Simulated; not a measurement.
# 1T-HfS₂ monolayer stretched by 3 %: projected density of states

1T-HfS₂ monolayer stretched by 3 %; a = 3.749 Å in the plane. Calculated with the PBEsol functional (a plane-wave cutoff of 420 eV and 12 × 12 × 1 k-points). The curves are smoothed (Gaussian, σ = 0.12 eV). Zero is the top of the valence band.

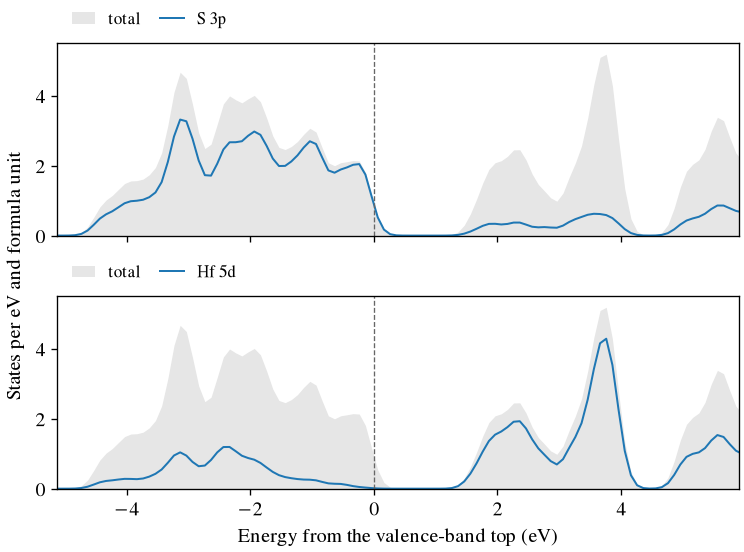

At the top of the valence band, within 1 eV of its edge, the states are nearly all S 3p (92 %). A gap of 1.6 eV follows; the lowest empty states (up to 1.5 eV above the edge) are mostly Hf 5d (76 %) with S 3p (17 %). The tallest filled peak in the plot stands near −3.1 eV and is mostly S 3p (71 %) with Hf 5d (22 %). The upper valence band spans 4.5 eV and holds 12 electrons per formula unit.

PBEsol as a rule gives too small a gap. Spin–orbit coupling is left out; with Hf it would split and shift some states.

The run (SCF, states at listed k-points and DOS, PBEsol, HfS2, 3 atoms, k-mesh 12×12×1, cutoff 420 eV) took 4.3 s on 4 threads of Arm Neoverse V2, shared host.
